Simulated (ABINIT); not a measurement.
# Band structure of WO₃

WO₃ (space group Pm3̄m, No. 221), with a = 3.806 Å. The plot shows bands calculated in ABINIT with the LDA functional (a plane-wave cutoff of 980 eV). Dots are the computed points. Zero is the top of the valence band.

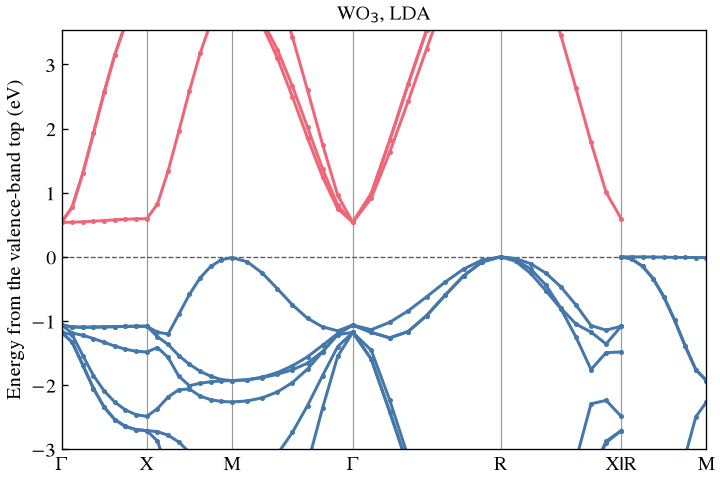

**Where on the path does the valence band peak?** At R. Another maximum, at M, lies only 12 meV lower.

**Where is the bottom of the conduction band?** At Γ.

**Is the gap on this path direct, and how large is it?** Indirect, 0.54 eV; the smallest vertical gap is 1.60 eV.

Spin–orbit coupling is left out; with W in the crystal it would split and shift some of these bands, gaps included. Whether WO₃ takes this structure at room conditions isn't tested here.

Wall times in the study that this comes from, which may hold more runs than are used here (ABINIT, LDA, WO3, 4 atoms, cutoff 36 Ha), all on 4 MPI ranks of Arm Neoverse V2, shared host:

| run | k-mesh | wall time |
| --- | --- | --- |
| SCF | 6×6×6 | 18 s |
| bands | – | 20 s |

Each time is that of one step. Some steps read the files of earlier runs, which need not all be listed here.
